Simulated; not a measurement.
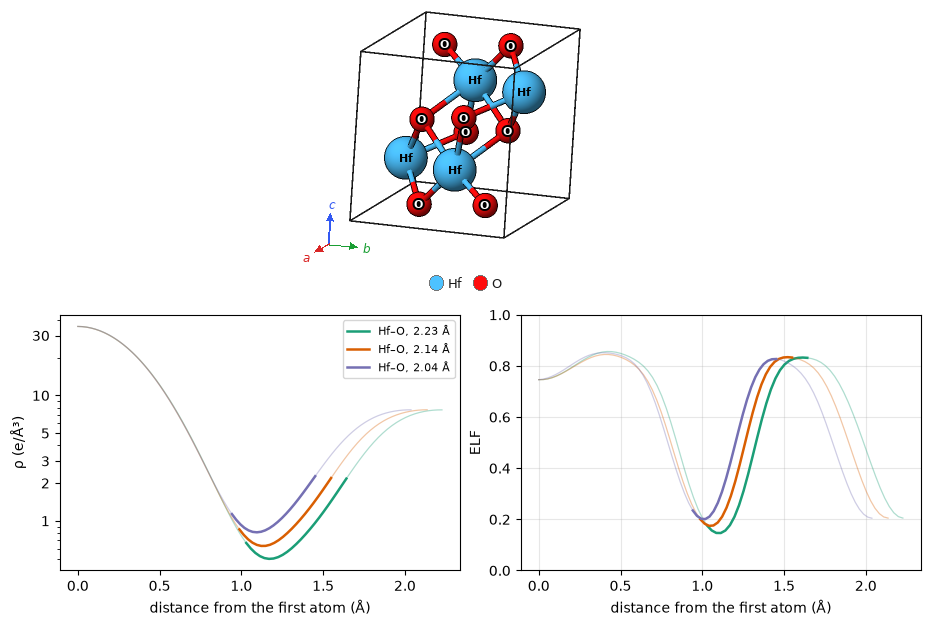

The picture shows: HfO2. Valence charge density (pseudo) and ELF along straight lines between neighbouring atoms. Thin, pale parts lie inside the atomic spheres. The structure is drawn too.

Space group P2₁/c.

All numbers below come from DFT PBEsol, plane waves, PAW.

Core electrons are frozen (PAW), and the valence fields are smoothed inside the atomic spheres.

Question: What can be read from the curves?

Answer: Hf–O (2.23 Å): the density is about 0.52 e/Å³ at the midpoint; the ELF peaks at about 0.85 in the valence shell of O, 0.6 Å from its nucleus, and drops to about 0.15 between the two atoms (no shared electron pair shows on this line).
Hf–O (2.14 Å): ρ at the midpoint is about 0.67 e/Å³; the ELF peaks at about 0.85 in the valence shell of O, 0.6 Å from its nucleus, and drops to about 0.15 between the two atoms; no shared electron pair shows on this line.
Hf–O (2.04 Å): ρ is about 0.88 e/Å³ halfway; the ELF peaks at about 0.85 in the valence shell of O, 0.6 Å from its nucleus, and drops to about 0.20 between the two atoms; no shared electron pair shows on this line.

The run behind this (12 atoms in its input) needed 4 min (wall time) on one thread of Arm Neoverse V1. The host was shared, so the time is rough. The program was a development build.
